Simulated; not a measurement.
**C2H8N2Sn: molecular dynamics (part 1 of 2)**

The run: molecular dynamics of C2H8N2Sn. Method and program: RKS PBE-d4/def2-SVP.

The geometry comes from this level: PBE0-D4/def2-TZVP. Figures and captions count atoms from 1; the log counts them from 0 in places.

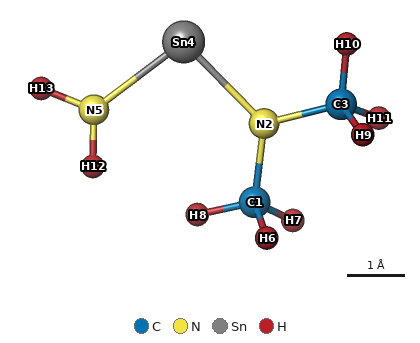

The structure as given in the input (ball-and-stick view, seen at a tilt; atoms are numbered from 1 in the order of the input). Sticks mark near contacts. Bond lengths as drawn: C–H 1.09 to 1.10 Å, C–N 1.44 Å, H–N 1.01 Å and N–Sn 2.02 to 2.03 Å.

**The input**
```yaml
crystal:
  periodic: [false, false, false]
  atoms:
    - {symbol: C, position_ang: [-0.814674, -0.623025, 0.578267]}
    - {symbol: N, position_ang: [0.386373, -0.311087, -0.143100]}
    - {symbol: C, position_ang: [1.314845, -1.410106, -0.166028]}
    - {symbol: Sn, position_ang: [0.895430, 1.441644, -1.042234]}
    - {symbol: N, position_ang: [-0.730309, 2.497024, -0.464441]}
    - {symbol: H, position_ang: [-0.625179, -0.785809, 1.650731]}
    - {symbol: H, position_ang: [-1.282025, -1.541967, 0.192556]}
    - {symbol: H, position_ang: [-1.552884, 0.175031, 0.485584]}
    - {symbol: H, position_ang: [1.637609, -1.699898, 0.845835]}
    - {symbol: H, position_ang: [2.213386, -1.148783, -0.733960]}
    - {symbol: H, position_ang: [0.875775, -2.305424, -0.632050]}
    - {symbol: H, position_ang: [-1.447671, 2.219486, 0.186951]}
    - {symbol: H, position_ang: [-0.850278, 3.458012, -0.743210]}
basis:
  gaussian: {orbitals: def2-SVP}
hamiltonian: {xc: {name: PBE}, dispersion: d4}
md: {timestep: 0.5 fs, n_steps: 20, ensemble: nve, temperature: 1500, initial_velocities: maxwell_boltzmann, seed: 309}
```

Hardware: 4 threads of Intel Xeon @ 2.50GHz, 31 GiB of memory available, shared host.

Launched with:
```bash
dft run in.yaml --threads 4 --pin off --events-out ev --progress --plain --max-ram 11315MiB
```

**Output**
```
Functional definition: PBE
  name "PBE"
  cite "Perdew, Burke & Ernzerhof, Phys. Rev. Lett. 77, 3865 (1996) doi:10.1103/PhysRevLett.77.3865"
  parent pbe
  parameter kappa = 0.804
  parameter beta = 0.06672455060314922
  exchange = pbe_x(kappa = kappa, mu = beta*pi^2/3)
  correlation = pbe_c(beta = beta)
1415 factors; their error is unknown
mean field evaluation 1: about -10984.7737 eV, gradient 9.4e1 eV
mean field evaluation 2: about -10863.2984 eV, gradient 2.0e2 eV
mean field evaluation 4: about -11003.3870 eV, gradient 3.2e1 eV
mean field evaluation 8: about -11005.5704 eV, gradient 3.1e-1 eV
mean field evaluation 16: about -11005.5150 eV, gradient 2.3e-3 eV
mean field -11005.51500146 eV, -404.4452164976 hartree, gradient 3.0e-5 eV, S^2 0.000000; 0 other end points of the search recorded, 0 dependent functions left out
the calculation of the forces begins
reference -11005.51503847 eV, -404.4452178577 hartree; 28, 28 occupied and 94, 94 virtual orbitals, 1415 factors
md step     0: t =     0.00 fs  T =  1500.0 K  F+E_penalty+E_count = -11005.82558316 eV  E_kin = 2.132790 eV  conserved = -11003.69279317 eV  (30 SCF iters)
these checks for a lower state are left out or cut short: starts, cluster_reference, orbital_swaps, neighbouring_geometries, increment
1415 factors; their error is unknown
mean field -11005.46508674 eV, -404.4433821655 hartree, gradient 1.3e-5 eV, S^2 0.000000; 0 other end points of the search recorded, 0 dependent functions left out
[... from here on the field's lines of each further geometry are left out, up to the last ...]
md step     1: t =     0.50 fs  T =  1464.8 K  F+E_penalty+E_count = -11005.77562567 eV  E_kin = 2.082790 eV  conserved = -11003.69283570 eV  (33 SCF iters, 3 dispersion substeps)
md step     2: t =     1.00 fs  T =  1347.1 K  F+E_penalty+E_count = -11005.60482524 eV  E_kin = 1.915409 eV  conserved = -11003.68941626 eV  (33 SCF iters, 3 dispersion substeps)
md step     3: t =     1.50 fs  T =  1186.5 K  F+E_penalty+E_count = -11005.37049023 eV  E_kin = 1.686983 eV  conserved = -11003.68350763 eV  (33 SCF iters, 3 dispersion substeps)
md step     4: t =     2.00 fs  T =  1044.5 K  F+E_penalty+E_count = -11005.16392586 eV  E_kin = 1.485064 eV  conserved = -11003.67886193 eV  (33 SCF iters, 3 dispersion substeps)
md step     5: t =     2.50 fs  T =   967.8 K  F+E_penalty+E_count = -11005.05504990 eV  E_kin = 1.376139 eV  conserved = -11003.67891125 eV  (33 SCF iters, 3 dispersion substeps)
md step     6: t =     3.00 fs  T =   957.8 K  F+E_penalty+E_count = -11005.04447804 eV  E_kin = 1.361913 eV  conserved = -11003.68256459 eV  (33 SCF iters, 3 dispersion substeps)
md step     7: t =     3.50 fs  T =   978.9 K  F+E_penalty+E_count = -11005.07779748 eV  E_kin = 1.391874 eV  conserved = -11003.68592320 eV  (33 SCF iters, 3 dispersion substeps)
md step     8: t =     4.00 fs  T =   993.9 K  F+E_penalty+E_count = -11005.10014525 eV  E_kin = 1.413220 eV  conserved = -11003.68692521 eV  (33 SCF iters, 3 dispersion substeps)
md step     9: t =     4.50 fs  T =   986.5 K  F+E_penalty+E_count = -11005.08880038 eV  E_kin = 1.402648 eV  conserved = -11003.68615224 eV  (33 SCF iters, 3 dispersion substeps)
md step    10: t =     5.00 fs  T =   958.9 K  F+E_penalty+E_count = -11005.04835425 eV  E_kin = 1.363407 eV  conserved = -11003.68494725 eV  (34 SCF iters, 3 dispersion substeps)
md step    11: t =     5.50 fs  T =   920.1 K  F+E_penalty+E_count = -11004.99235379 eV  E_kin = 1.308204 eV  conserved = -11003.68414945 eV  (33 SCF iters, 3 dispersion substeps)
md step    12: t =     6.00 fs  T =   876.8 K  F+E_penalty+E_count = -11004.93055749 eV  E_kin = 1.246617 eV  conserved = -11003.68394000 eV  (33 SCF iters, 3 dispersion substeps)
md step    13: t =     6.50 fs  T =   830.9 K  F+E_penalty+E_count = -11004.86556302 eV  E_kin = 1.181475 eV  conserved = -11003.68408752 eV  (33 SCF iters, 3 dispersion substeps)
md step    14: t =     7.00 fs  T =   781.8 K  F+E_penalty+E_count = -11004.79578607 eV  E_kin = 1.111605 eV  conserved = -11003.68418122 eV  (33 SCF iters, 3 dispersion substeps)
md step    15: t =     7.50 fs  T =   729.7 K  F+E_penalty+E_count = -11004.72129849 eV  E_kin = 1.037488 eV  conserved = -11003.68381029 eV  (32 SCF iters, 3 dispersion substeps)
md step    16: t =     8.00 fs  T =   680.1 K  F+E_penalty+E_count = -11004.64970467 eV  E_kin = 0.966953 eV  conserved = -11003.68275157 eV  (33 SCF iters, 3 dispersion substeps)
md step    17: t =     8.50 fs  T =   645.5 K  F+E_penalty+E_count = -11004.59906520 eV  E_kin = 0.917874 eV  conserved = -11003.68119134 eV  (33 SCF iters, 3 dispersion substeps)
md step    18: t =     9.00 fs  T =   643.3 K  F+E_penalty+E_count = -11004.59451662 eV  E_kin = 0.914682 eV  conserved = -11003.67983479 eV  (31 SCF iters, 3 dispersion substeps)
md step    19: t =     9.50 fs  T =   687.6 K  F+E_penalty+E_count = -11004.65726198 eV  E_kin = 0.977627 eV  conserved = -11003.67963488 eV  (33 SCF iters, 3 dispersion substeps)
the calculation of the forces begins
reference -11004.48369843 eV, -404.4073168104 hartree; 28, 28 occupied and 94, 94 virtual orbitals, 1415 factors
1415 factors; their error is unknown
mean field evaluation 192: about -11004.5412 eV, gradient 1.0e-1 eV
mean field -11004.48366071 eV, -404.4073154243 hartree, gradient 2.2e-5 eV, S^2 0.000000; 1 other end points of the search recorded, 0 dependent functions left out
the calculation of the forces begins
reference -11004.48369843 eV, -404.4073168104 hartree; 28, 28 occupied and 94, 94 virtual orbitals, 1415 factors
md step    20: t =    10.00 fs  T =   780.1 K  F+E_penalty+E_count = -11004.79035714 eV  E_kin = 1.109241 eV  conserved = -11003.68111610 eV  (32 SCF iters, 3 dispersion substeps)
```

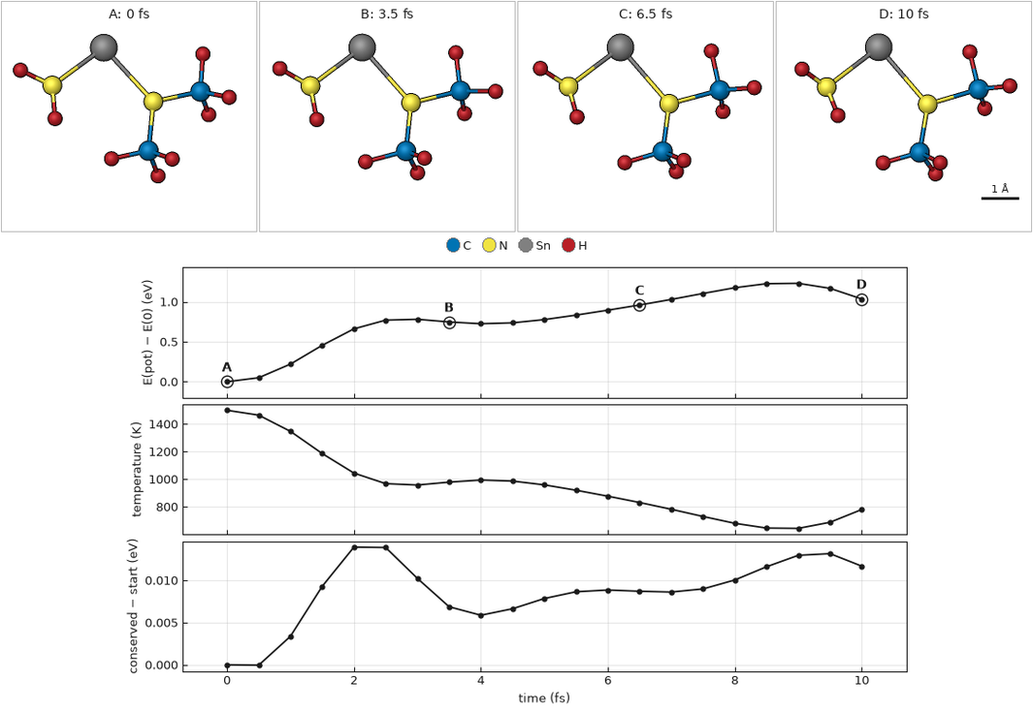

Frames of the molecular dynamics (ball-and-stick, seen at a tilt) above the curves, on which the letters mark them. The trajectory kept here has 21 frames over 10 fs. The temperature starts at 1500 K, ranges from 643 to 1500 K and averages 776 K over the second half. The potential energy ends 1.035 eV above its first value. The conserved quantity stays within 0.014 eV. After an unweighted best fit of the last frame on the first, the root-mean-square displacement is 0.22 Å, and H6 has moved furthest (0.36 Å).

```
Total energy: -11004.79039486 eV, -404.4185876962 hartree
Atom 0 at    -0.918349    -0.593661     0.512410 Å, force     1.788446    -1.482861     3.456035 eV/Å
Atom 1 at     0.315405    -0.336650    -0.126757 Å, force     2.097068    -0.126093     0.674544 eV/Å
Atom 2 at     1.424464    -1.406581    -0.066893 Å, force    -2.805343     3.254919    -4.290976 eV/Å
Atom 3 at     0.904965     1.432946    -1.064018 Å, force    -0.625188     0.544849     0.372283 eV/Å
Atom 4 at    -0.781587     2.538150    -0.360479 Å, force     0.579066    -0.964658    -0.291356 eV/Å
Atom 5 at    -0.822809    -0.589417     1.788513 Å, force    -0.413189    -0.178503    -2.795034 eV/Å
Atom 6 at    -1.193249    -1.592444     0.167643 Å, force    -0.743435    -0.882159     0.390262 eV/Å
Atom 7 at    -1.710371     0.059497     0.263855 Å, force    -1.192435     1.440024    -0.577869 eV/Å
Atom 8 at     1.984722    -1.721753     0.733823 Å, force     0.980266    -0.584617     3.441133 eV/Å
Atom 9 at     2.152585    -0.903710    -0.734710 Å, force     0.536653    -0.392913    -0.137745 eV/Å
Atom 10 at     1.050200    -2.238704    -0.647534 Å, force    -0.190084    -1.161882    -0.237314 eV/Å
Atom 11 at    -1.261538     2.228464     0.485793 Å, force    -0.103501    -0.237860     0.213491 eV/Å
Atom 12 at    -0.725818     3.544898    -0.307734 Å, force     0.091676     0.771753    -0.217454 eV/Å
Dipole moment:     0.097046    -0.023017     0.146348 e Å
```

**Trajectory as extended XYZ (Å, eV, eV/Å), 16 of the 21 frames kept, from step=0 to step=20**
```
13
Properties=species:S:1:pos:R:3:forces:R:3 step=0 time_fs=0.0 energy=-11005.82558 temperature=1500.0
C    -0.8147   -0.6230    0.5783    0.2739   0.1327  -0.1764
N     0.3864   -0.3111   -0.1431   -0.1853  -0.4807   0.2599
C     1.3148   -1.4101   -0.1660   -0.1637   0.2901  -0.0340
Sn    0.8954    1.4416   -1.0422    0.8592   0.4268  -0.6476
N    -0.7303    2.4970   -0.4644    0.0133  -0.1193  -0.0401
H    -0.6252   -0.7858    1.6507    0.0495  -0.1041   0.5579
H    -1.2820   -1.5420    0.1926   -0.2688  -0.4665  -0.1568
H    -1.5529    0.1750    0.4856   -0.4159   0.4218  -0.0401
H     1.6376   -1.6999    0.8458    0.1848  -0.1912   0.5040
H     2.2134   -1.1488   -0.7340    0.4661   0.1116  -0.2832
H     0.8758   -2.3054   -0.6321   -0.1918  -0.4896  -0.2215
H    -1.4477    2.2195    0.1870   -0.5243  -0.1911   0.4749
H    -0.8503    3.4580   -0.7432   -0.0970   0.6594  -0.1972
13
Properties=species:S:1:pos:R:3:forces:R:3 step=1 time_fs=0.5 energy=-11005.77563 temperature=1464.8
C    -0.8169   -0.6222    0.5794   -0.6387   0.5864  -1.9329
N     0.3805   -0.3117   -0.1434    0.1713  -0.5087   0.3428
C     1.3213   -1.4114   -0.1606   -0.3837   0.2202   0.5347
Sn    0.8959    1.4411   -1.0433    0.7682   0.4380  -0.5885
N    -0.7324    2.4990   -0.4597   -0.2329  -0.2525   0.1995
H    -0.6409   -0.7604    1.6113    0.3298  -0.4000   2.1614
H    -1.2681   -1.5496    0.1715   -0.2577  -0.2498   0.0526
H    -1.5771    0.1846    0.4787    0.0528  -0.1016  -0.0548
H     1.6796   -1.7110    0.8662   -0.1771   0.0253  -0.2393
H     2.2005   -1.1268   -0.7330    0.7132   0.1112  -0.4285
H     0.8730   -2.2977   -0.6460   -0.0491  -0.4311  -0.0526
H    -1.4456    2.2139    0.2094   -0.1782  -0.0192   0.1544
H    -0.8414    3.4677   -0.7225   -0.1179   0.5818  -0.1489
13
Properties=species:S:1:pos:R:3:forces:R:3 step=3 time_fs=1.5 energy=-11005.37049 temperature=1186.5
C    -0.8220   -0.6201    0.5801   -2.1895   1.0911  -5.6841
N     0.3688   -0.3132   -0.1437    0.7982  -0.5379   0.5101
C     1.3338   -1.4140   -0.1495   -0.6413   0.1087   1.1091
Sn    0.8967    1.4401   -1.0454    0.5897   0.4708  -0.4732
N    -0.7366    2.5029   -0.4502   -0.6800  -0.2738   0.6126
H    -0.6693   -0.7132    1.5523    0.8458  -0.8543   5.5335
H    -1.2421   -1.5662    0.1305   -0.2327   0.2018   0.5216
H    -1.6240    0.2019    0.4645    0.7982  -0.8836  -0.0784
H     1.7614   -1.7326    0.9036   -0.8205   0.3665  -1.3376
H     2.1802   -1.0821   -0.7343    0.9604   0.0524  -0.5505
H     0.8674   -2.2851   -0.6738    0.2646  -0.2478   0.3108
H    -1.4420    2.2029    0.2548    0.4406   0.3088  -0.4663
H    -0.8244    3.4908   -0.6820   -0.1335   0.1974  -0.0076
13
Properties=species:S:1:pos:R:3:forces:R:3 step=4 time_fs=2.0 energy=-11005.16393 temperature=1044.5
C    -0.8251   -0.6188    0.5789   -2.6393   1.0834  -6.6920
N     0.3631   -0.3141   -0.1438    1.0699  -0.5369   0.5839
C     1.3399   -1.4152   -0.1436   -0.6599   0.1173   1.1069
Sn    0.8972    1.4395   -1.0465    0.5032   0.4905  -0.4172
N    -0.7389    2.5048   -0.4453   -0.8215  -0.1845   0.7484
H    -0.6807   -0.6925    1.5407    0.9323  -0.9202   6.3662
H    -1.2300   -1.5741    0.1115   -0.2376   0.3891   0.7456
H    -1.6451    0.2078    0.4571    1.0525  -1.1269  -0.0937
H     1.7997   -1.7423    0.9181   -1.0801   0.4883  -1.6837
H     2.1734   -1.0595   -0.7369    0.9388  -0.0264  -0.5078
H     0.8653   -2.2798   -0.6868    0.4172  -0.1508   0.4860
H    -1.4390    2.1984    0.2761    0.6591   0.4365  -0.7068
H    -0.8164    3.5033   -0.6618   -0.1346  -0.0595   0.0643
```

The run behind this (13 atoms in its input) took 33 s of wall time on 4 threads of Intel Xeon Platinum 8259CL. The machine was shared, so the time is rough. The program was a development build.
